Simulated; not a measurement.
# Spin waves in VF₃

VF₃, monoclinic, space group C2/c (No. 15), with a = 8.988 Å, b = 5.201 Å, c = 5.500 Å and β = 123.7°. Magnons computed with PBEsol with a Hubbard term (U − J = 3.2 eV on V, a chosen value on which the result depends), from exchange couplings between the atomic moments.

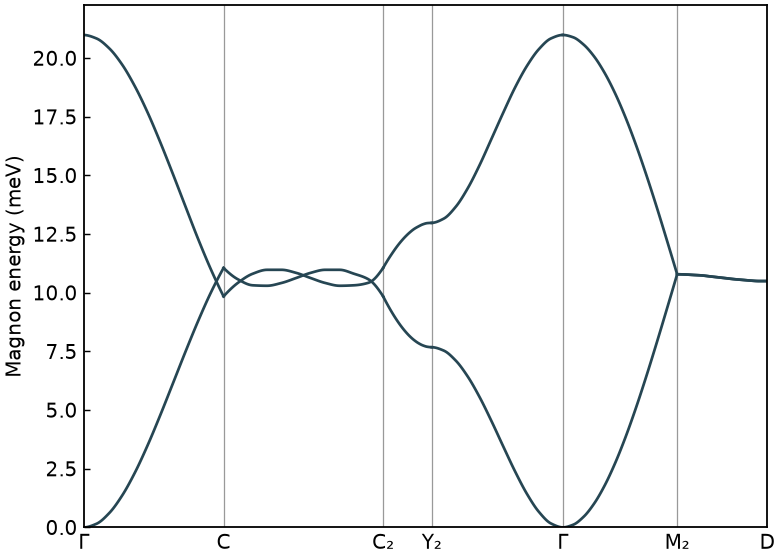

The order computed is ferromagnetic, with moments of 1.56 μB on V. Of the magnetic orders that were compared for this material it has the lowest energy; the real crystal may still order differently. Two branches, one for each magnetic atom of the cell, reach up to 21.0 meV, at Γ. From Γ towards C the lowest branch starts as the square of the wavevector, as it should in a ferromagnet; the stiffness in that direction is about 23 meV Å². Spin–orbit coupling, which would open a small gap at Γ, is left out.

The run says nothing on whether this crystal structure is the stable one.

Run time: 8.2 min on 4 threads of Arm Neoverse V1, shared host (SCF, exchange couplings and bands, from a saved state, PBEsol+U, spin-polarised, VF3, 8 atoms, k-mesh 6×6×6, cutoff 420 eV). The earlier runs whose files it reads are not counted.
